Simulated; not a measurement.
**Where Cl_S-Pd_Zn puts its levels in the gap of ZnS (F-43m)**

Aim: at which Fermi levels does Cl_S-Pd_Zn in ZnS (F-43m) change its charge? The model is a cell of 54 host atoms with 1 S and 1 Zn taken out and 1 Cl and 1 Pd put in.

Program: an electronic-structure code. Level of theory: place-levels on r2SCAN runs: charge-transition levels and formation energies with image-charge correction and potential alignment at the atomic sites; PAW set soft_1. Results are calculated unless marked as measured.

**What experiment says.**

“Electronic, vibrational, and thermodynamic properties of ZnS (zincblende and rocksalt structure)” (2009, arxiv:0911.5022) quotes from earlier work for ZnS, zincblende (literature value, sample not described, 19 K): band gap (direct gap E0 at Gamma) 3.85 eV [literature value at 19 K; includes electron-phonon renormalization, which the paper puts …].

## 1. Starting point

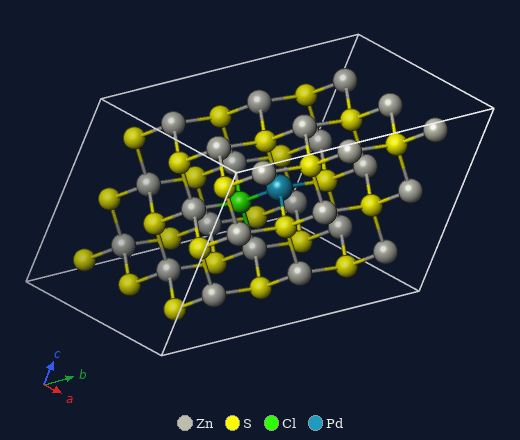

The cell as given, slightly off an axis (zinc light grey, sulfur yellow, chlorine green, palladium blue).

The cell holds 54 atoms: 26 Zn, 26 S, 1 Cl and 1 Pd. Its edges and angles: a = 11.435 Å, b = 11.435 Å, c = 11.435 Å, α = 60.0°, β = 60.0°, γ = 60.0°. It derives from ZnS (space group F-43m). Nearest the centre at fractional (0.292, 0.625, 0.625): Cl10 at 1.17 Å, Pd35 at 1.17 Å, S16 at 2.94 Å, S12 at 2.94 Å, Zn33 at 2.94 Å, Zn17 at 2.94 Å, Zn29 at 2.94 Å, S28 at 2.94 Å.

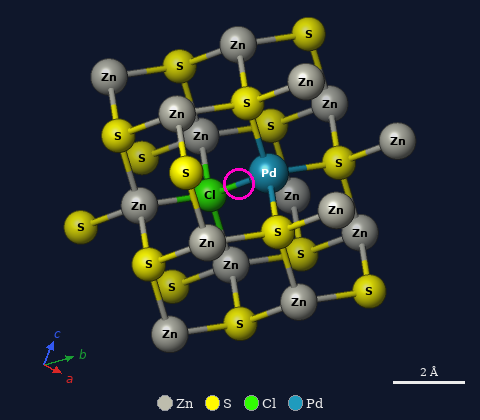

The atoms within 5 Å of the centre. A ring marks the centre wherever it is empty.

Known beforehand: the electronic dielectric constant, 6.09, and the static one, 9.21, computed on the host (DFPT, PBEsol, on the r2SCAN cell), and a cell off the functional's own equilibrium shifts the ionic part.

The cell's shortest repeat is 11.4 Å.

## 2. What was run first

Levels follow from differences of total energies between charge states, each relaxed by itself.

Each atom starts 0.05 Å or so off its site in a random direction: a symmetric start keeps its symmetry, and would miss off-centre moves and Jahn–Teller distortions. Forces are taken at one point at (¼, ¼, ¼). The cell holds 1 electron more than the neutral one, with a uniform background that keeps it neutral on the whole.

The sampling was tested on the host first: at the k-points planned (1x1x1 shifted 0.25 0.25 0.25) its energy lies 0.049 eV an atom from the dense-mesh value, so the final energies take a denser sampling.

One of the inputs; charge, spin and start change from state to state.

Input file qm1.relax/input.yaml:

```yaml
crystal:
  lattice:
    - [0.0, 8.08548368, 8.08548368]
    - [8.08548368, 0.0, 8.08548368]
    - [8.08548368, 8.08548368, 0.0]
  atoms:
    - { symbol: Zn, position: [0.0, 0.0, 0.0] }
    - { symbol: S, position: [0.25, 0.25, 0.25] }
[... 2 atom lines left out ...]
    - { symbol: Zn, position: [0.0, 0.0, 0.66666667] }
    - { symbol: S, position: [0.25, 0.25, 0.91666667] }
[... 3 atom lines left out ...]
    - { symbol: Cl, position: [0.25, 0.58333333, 0.58333333] }
[... 1 atom line left out ...]
    - { symbol: S, position: [0.25, 0.58333333, 0.91666667] }
    - { symbol: Zn, position: [0.0, 0.66666667, 0.0] }
    - { symbol: S, position: [0.25, 0.91666667, 0.25] }
[... 1 atom line left out ...]
    - { symbol: S, position: [0.25, 0.91666667, 0.58333333] }
    - { symbol: Zn, position: [0.0, 0.66666667, 0.66666667] }
[... 3 atom lines left out ...]
    - { symbol: Zn, position: [0.33333333, 0.0, 0.33333333] }
    - { symbol: S, position: [0.58333333, 0.25, 0.58333333] }
[... 2 atom lines left out ...]
    - { symbol: Zn, position: [0.33333333, 0.33333333, 0.0] }
    - { symbol: S, position: [0.58333333, 0.58333333, 0.25] }
[... 1 atom line left out ...]
    - { symbol: S, position: [0.58333333, 0.58333333, 0.58333333] }
    - { symbol: Zn, position: [0.33333333, 0.33333333, 0.66666667] }
[... 3 atom lines left out ...]
    - { symbol: Zn, position: [0.33333333, 0.66666667, 0.33333333] }
[... 1 atom line left out ...]
    - { symbol: Pd, position: [0.33333333, 0.66666667, 0.66666667] }
[... 11 atom lines left out ...]
    - { symbol: Zn, position: [0.66666667, 0.33333333, 0.66666667] }
    - { symbol: S, position: [0.91666667, 0.58333333, 0.91666667] }
[... 2 atom lines left out ...]
    - { symbol: Zn, position: [0.66666667, 0.66666667, 0.33333333] }
    - { symbol: S, position: [0.91666667, 0.91666667, 0.58333333] }
[... 1 atom line left out ...]
    - { symbol: S, position: [0.91666667, 0.91666667, 0.91666667] }
  host:
    repeats: [3, 3, 3]
    atoms:
      - { symbol: Zn, position: [0.0, 0.0, 0.0] }
      - { symbol: S, position: [0.75, 0.75, 0.75] }
total_charge: -1
basis:
  ecutwfc: 500
  xc_grid: 2
hamiltonian:
  xc: r2scan
  pseudopotentials: { kind: paw, paw: { folder: soft_1 } }
kpoints:
  mp_grid: { grid: [1, 1, 1], shift: [0.25, 0.25, 0.25] }
scf:
  occupations: { method: fixed }
  max_iter: 100
output:
  forces: true
  charged_corrections:
    epsilon: 6.09
    static_epsilon: 9.21
    defect_position: [0.291667, 0.625, 0.625]
relax:
  f_tol: 0.02
  max_steps: 80
  random_displacement: { amplitude: 0.05, seed: 3510 }
checkpoint:
  write: "../qm1.relax.run"
  compress: false
  write_wavefunctions: true
  write_every: 100000
```

The run is started by

```bash
dft run input.yaml --threads 4 --pin off --max-ram 15073MiB --backend cpu --events-out ev --progress --plain --runs-dir out
```

Defect states can disperse in a cell of this size, so the energy is taken again at a 2×2×2 shifted mesh, on the relaxed structure.

The run of this state that the levels use, under r2SCAN:

Input file qm1.point/input.yaml:

```yaml
crystal:
  checkpoint: "../qm1.relax.run"
  host: checkpoint
total_charge: -1
basis:
  ecutwfc: 500
  xc_grid: 2
hamiltonian:
  xc: r2scan
  pseudopotentials: { kind: paw, paw: { folder: soft_1 } }
kpoints:
  mp_grid: { grid: [2, 2, 2], shift: [0.5, 0.5, 0.5] }
scf:
  occupations: { method: fermi_dirac, width: 0.01 }
  max_iter: 100
output:
  forces: true
  eigenvalues: true
  charged_corrections:
    epsilon: 6.09
    static_epsilon: 9.21
    defect_position: [0.291667, 0.625, 0.625]
  eigenstates: { localisation: true }
  populations: true
  band_densities: [{ bands: [v1, v1] }, { bands: [c1, c1] }]
  write_density: true
  write_potential: true
  volumetric_format: npy
checkpoint:
  read: "../qm1.relax.run"
  write: "../qm1.point.run"
  compress: false
  write_wavefunctions: false
  write_every: 100000
```

Relaxations under r2SCAN at one point at (¼, ¼, ¼); times on 4 threads of Arm Neoverse V2, shared host:

| charge | moment (μB) | occupations | outcome | steps | largest displacement against the far atoms (Å) | time |
| --- | --- | --- | --- | --- | --- | --- |
| −1 | 0 | fixed | converged | 11 | 1.05 | 5.1 min |
| 0 | 1 | fixed | converged | 10 | 0.66 | 12 min |
| +1 | 0 | fixed | converged | 12 | 0.70 | 7.1 min |
| +2 | 1 | fixed | converged | 7 | 0.25 | 9.8 min |
| +1 | 2 | fixed | converged | 7 | 0.27 | 7.4 min |

Single points under r2SCAN at a 2×2×2 shifted mesh; times on 4 threads of Arm Neoverse V2, shared host:

| charge | moment (μB) | occupations | outcome | time |
| --- | --- | --- | --- | --- |
| −1 | 0 | fermi-dirac | converged | 2.9 min |
| 0 | 1 | fermi-dirac | converged | 6.3 min |
| +1 | 0 | fermi-dirac | converged | 2.9 min |
| +2 | 1 | fermi-dirac | converged | 6.3 min |
| +1 | 2 | fermi-dirac | converged | 7.1 min |

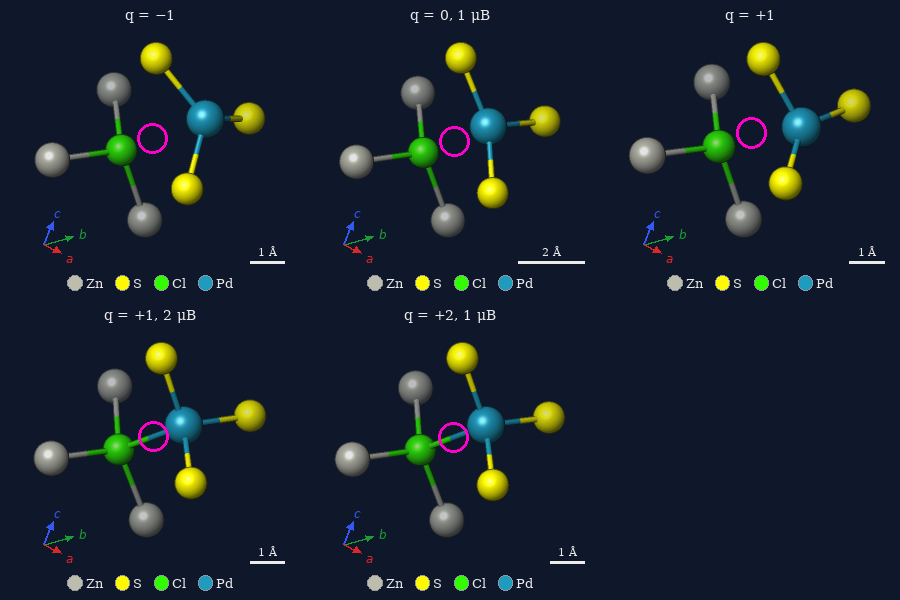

The structures near the centre after relaxation with r2SCAN, by charge. A ring marks the centre wherever it is empty.

Distances (Å) from the ideal centre to the nearest atoms after relaxation with r2SCAN:

| charge | moment (μB) | 1. | 2. | 3. | 4. | 5. | 6. |
| --- | --- | --- | --- | --- | --- | --- | --- |
| −1 | 0 | Cl 1.29 | Pd 2.22 | S 3.01 | S 3.02 | S 3.02 | Zn 3.10 |
| 0 | 1 | Cl 1.32 | Pd 1.77 | S 2.86 | Zn 3.08 | Zn 3.09 | Zn 3.11 |
| +1 | 0 | Cl 1.32 | Pd 1.79 | S 2.79 | Zn 3.09 | Zn 3.09 | S 3.10 |
| +1 | 2 | Pd 1.28 | Cl 1.44 | S 3.00 | S 3.00 | S 3.00 | Zn 3.15 |
| +2 | 1 | Cl 1.39 | Pd 1.41 | S 2.94 | S 3.01 | S 3.01 | Zn 3.13 |

## 3. Levels against the band edges, r2SCAN

A charged cell interacts with its images and the background, and its potential has another zero than the host's. place-levels removes the first by a point-charge model, screened by the static dielectric constant since the ions have relaxed around the charge, and the second by comparing potentials at atoms far from the defect.

The host is a run of the defect-free crystal in the same cutoffs, grids and k-points, so that basis and sampling errors cancel in part in the differences. The host is run in a cell of 2 atoms on a matching mesh. Its band edges are searched through the zone by a band path, so the gap is smaller than, or equal to, that on the mesh. Chemical potentials are energies per atom of S (S12 rings, Pnnm, not the stable S8 form), Cl (Cl2 molecule), Zn (hcp) and Pd (fcc), run with the same functional and cutoff.

Input file levels.point.yaml:

```yaml
host:
  run: host.point.run
states: [qm1.point.run, q0_M1.point.run, qp1.point.run, qp2_M1.point.run, qp1_M2.point.run]
geometry_from:
  qm1.point.run: qm1.relax.run
  q0_M1.point.run: q0_M1.relax.run
  qp1.point.run: qp1.relax.run
  qp2_M1.point.run: qp2_M1.relax.run
  qp1_M2.point.run: qp1_M2.relax.run
  host.point.run: host.relax.run
chemical_potentials:
  S:
    energy: -905.804739
    dataset: "<sha256 of the dataset>"
  Cl:
    energy: -1083.515636
    dataset: "<sha256 of the dataset>"
  Zn:
    energy: -3325.676395
    dataset: "<sha256 of the dataset>"
  Pd:
    energy: -6985.748863
    dataset: <sha256 of the dataset>
epsilon: 6.09
static_epsilon: 9.21
vertical:
  - { from: qm1.point.run, to: qm1.point_neutral.run }
  - { from: qp1.point.run, to: qp1.point_neutral.run }
  - { from: qp2_M1.point.run, to: qp2_M1.point_neutral.run }
  - { from: qp1_M2.point.run, to: qp1_M2.point_neutral.run }
```

The run is started by

```bash
dft place-levels levels.point.yaml -- --threads 4 --pin off --max-ram 15073MiB
```

Numbers of over 12 decimals in the logs are rounded to 6 here.

What it wrote:

```text
[... repeated set-up lines and file paths are left out, and long positions are rounded to six places ...]
(+2/+1) 0.002 eV beneath the valence edge (-0.424 eV without the band-filling correction), in the valence band
(+1/0) 0.634 eV above the valence edge, 2.061 eV under the conduction edge
(0/-1) 2.047 eV above the valence edge, 0.649 eV under the conduction edge
formation energy of charge +2: +1.499 eV with the Fermi level at the valence edge
formation energy of charge +1: +1.497 eV with the Fermi level at the valence edge
formation energy of charge 0: +2.131 eV with the Fermi level at the valence edge
formation energy of charge -1: +4.178 eV with the Fermi level at the valence edge
vertical -1 to 0: no energy, since no alignment is typed
  the change from vertical[0].from (qm1.point.run) to vertical[0].to (qm1.point_neutral.run): by its potential at epsilon 6.09 it stands at 0.347 0.681 0.687, with an rms radius of about 2.1 Å (1.2 1.2 1.3 Å across the planes of the cell's vectors); [...]
vertical +1 to 0: no energy, since no alignment is typed
  the change from vertical[1].from (qp1.point.run) to vertical[1].to (qp1.point_neutral.run): by its potential at epsilon 6.09 it stands at 0.335 0.667 0.631, with an rms radius of about 2.3 Å (1.2 1.2 1.5 Å across the planes of the cell's vectors); [...]
vertical +2 to 0: no energy, since no alignment is typed
  the change from vertical[2].from (qp2_M1.point.run) to vertical[2].to (qp2_M1.point_neutral.run): by its potential at epsilon 6.09 it stands at 0.313 0.645 0.646, with an rms radius of about 2.7 Å (1.6 1.4 1.7 Å across the planes of the cell's vectors); [...]
vertical +1 to 0: no energy, since no alignment is typed
  the change from vertical[3].from (qp1_M2.point.run) to vertical[3].to (qp1_M2.point_neutral.run): by its potential at epsilon 6.09 it stands at 0.309 0.641 0.643, with an rms radius of about 1.6 Å (1.0 0.7 1.0 Å across the planes of the cell's vectors); [...]
  edges by r2scan, gap 2.696 eV; the host is sampled to repeats of 22.87 Å
  the defect's cells are sampled to repeats of 22.87 Å, like sampling
  charge +2: -118150.2541 eV with its correction of +0.916 eV, at epsilon 9.21, aligned at sites: +0.0147 eV, mean over 16 atomic sites at or beyond 5.72 Å from the defect at [0.2917, 0.6250, 0.6250], with +0.000000 for the charge's moments and without [...]
  charge +1: -118145.0858 eV with its correction of +0.312 eV, at epsilon 9.21, aligned at sites: +0.0906 eV, mean over 16 atomic sites at or beyond 5.72 Å from the defect at [0.2917, 0.6250, 0.6250], with +0.000000 for the charge's moments and without [...]
  charge 0: +0.000 eV for its dipole among its images, +0.093 omitted
  charge -1: -118131.2209 eV with its correction of +0.120 eV, at epsilon 9.21, aligned at sites: +0.1019 eV, mean over 16 atomic sites at or beyond 5.72 Å from the defect at [0.2917, 0.6250, 0.6250], with -0.000000 for the charge's moments and without [...]
  charge +1: states[2] (qp1.point.run) stands 0.083 eV higher, with a moment of 0.00 μB against 2.00
  of states[3] (qp2_M1.point.run): it parts from the run at its places by a charge that spreads by about 1.7 Å along one vector (1.6 Å or more is wide), by its potential at epsilon 6.09, taken for that of held ions (one typed too small widens it), where the [...]
  of states[4] (qp1_M2.point.run): its displacements don't fall off away from the defect: farther atoms stand 0.012 Å off the host's places. [...]
  of states[1] (q0_M1.point.run): the far atoms show a dipole or second moment of the defect's charge, for which the correction takes or leaves out 0.093 eV: further moments aren't read, and the relaxed atoms' own pattern can pass for one, so compare a larger [...]
  of states[0] (qm1.point.run): the far atoms show a dipole or second moment of the defect's charge, for which the correction takes or leaves out 0.247 eV: further moments aren't read, and the relaxed atoms' own pattern can pass for one, so compare a larger [...]
  of states[2] (qp1.point.run): its displacements don't fall off away from the defect: farther atoms stand 0.066 Å off the host's places. [...]
  of vertical[0].from (qm1.point.run): its displacements don't fall off away from the defect: farther atoms stand 0.015 Å off the host's places. [...]
  of vertical[0].to (qm1.point_neutral.run): its displacements don't fall off away from the defect: farther atoms stand 0.015 Å off the host's places. [...]
  of vertical[1].from (qp1.point.run): its displacements don't fall off away from the defect: farther atoms stand 0.066 Å off the host's places. [...]
  of vertical[1].to (qp1.point_neutral.run): its displacements don't fall off away from the defect: farther atoms stand 0.066 Å off the host's places. [...]
  of vertical[2].from (qp2_M1.point.run): its displacements don't fall off away from the defect: farther atoms stand 0.03 Å off the host's places. [...]
  of vertical[2].to (qp2_M1.point_neutral.run): its displacements don't fall off away from the defect: farther atoms stand 0.03 Å off the host's places. [...]
  of vertical[3].from (qp1_M2.point.run): its displacements don't fall off away from the defect: farther atoms stand 0.012 Å off the host's places. [...]
  of vertical[3].to (qp1_M2.point_neutral.run): its displacements don't fall off away from the defect: farther atoms stand 0.012 Å off the host's places. [...]
```

Wall time 0.49 s (4 threads of Arm Neoverse V2, shared host).

Levels between the charges placed, in eV above the valence top:

|  | gap (eV) | (+2/+1) | (+1/0) | (0/−1) |
| --- | --- | --- | --- | --- |
| r2SCAN | 2.70 | 0.00 | 0.63 | 2.05 |

Corrections by state:

| charge | moment (μB) | image terms and alignment (eV) | band filling (eV) | ε used | over the lowest of its charge, as the program ranks them, band filling apart (eV) |
| --- | --- | --- | --- | --- | --- |
| +2 | 1.0 | 0.916 | -0.422 | 9.21 | 0.000 |
| +1 | 2.0 | 0.312 | - | 9.21 | 0.000 |
| 0 | 1.0 | 0.000 | - | - | 0.000 |
| −1 | 0.0 | 0.120 | - | 9.21 | 0.000 |
| +1 | 0.0 | 0.300 | - | 9.21 | 0.083 |

The charged structures listed were also run neutral, and place-levels reads from each pair, by the potential or the spins, how wide the charge is by which they differ; that can be the carrier of either run.

| charge | rms radius (Å) | spread where it is widest against the cell (Å) | wide from (Å) | reading |
| --- | --- | --- | --- | --- |
| +2 | 2.7 | 1.68 | 1.62 | wide |
| +1 | 1.6 | 1.03 | 1.62 | narrow |
| −1 | 2.1 | 1.35 | 1.62 | narrow |

The neutral runs of these pairs need not share the spin of the lowest neutral state, and very wide values only mean spread over the cell.

From the program's caveats on the states, each cut to its opening words:

- charge +2 (1 μB): it parts from the run at its places by a charge that spreads by about 1.7 Å along one vector (1.6 Å or more is wide), by its potential at epsilon 6.09, taken [...]
- charge +2 (1 μB): a band-filling correction moves a carrier to the host's band edge, which changes its energy by -0.422 eV
- charge +2 (1 μB): the far atoms show a dipole or second moment of the defect's charge, for which the correction takes or leaves out 0.115 eV: further moments aren't read, and [...]
- charge +2 (1 μB): its displacements don't fall off away from the defect: farther atoms stand 0.03 Å off the host's places
- charge +2 (1 μB), +1 (2 μB), 0 (1 μB): flagged: stability check not made
- charge +1 (2 μB): its displacements don't fall off away from the defect: farther atoms stand 0.012 Å off the host's places
- charge 0 (1 μB): the far atoms show a dipole or second moment of the defect's charge, for which the correction takes or leaves out 0.093 eV: further moments aren't read, and [...]
- charge 0 (1 μB): its sublattices stand up to 0.0084 Å off the host's, which by the two runs' forces adds about +0.01 eV to its energy against the host's, and moves the band [...]
- charge 0 (1 μB): its displacements don't fall off away from the defect: farther atoms stand 0.047 Å off the host's places
- charge −1: the far atoms show a dipole or second moment of the defect's charge, for which the correction takes or leaves out 0.247 eV: further moments aren't read, and [...]
- charge −1: its displacements don't fall off away from the defect: farther atoms stand 0.015 Å off the host's places
- charge +1: its displacements don't fall off away from the defect: farther atoms stand 0.066 Å off the host's places

The host's formation energy from the elements is -0.985 eV per atom; it sets how far the chemical potentials can move.

[end of part 1 of 2]

[Logs are printed without paths, hosts, clocks, repeated set-up lines and the standing remarks that a program may print on its own settings, such as how far it seeks lower states.]

[Hosts, paths, dates, database ids (printed as entryN), source tags and the programs' standing remarks are cut or masked in the printed files.]

[Where a table of states has a column of steps, it counts the stored structures, which are thinned; the runs took as many ionic steps or more.]

[A defect's name tells the site on which it was built; relaxed atoms can leave that site.]

[For some hosts the program warned that the k-mesh of the response run may be too coarse for force constants and the static dielectric constant; such warnings are not shown here.]
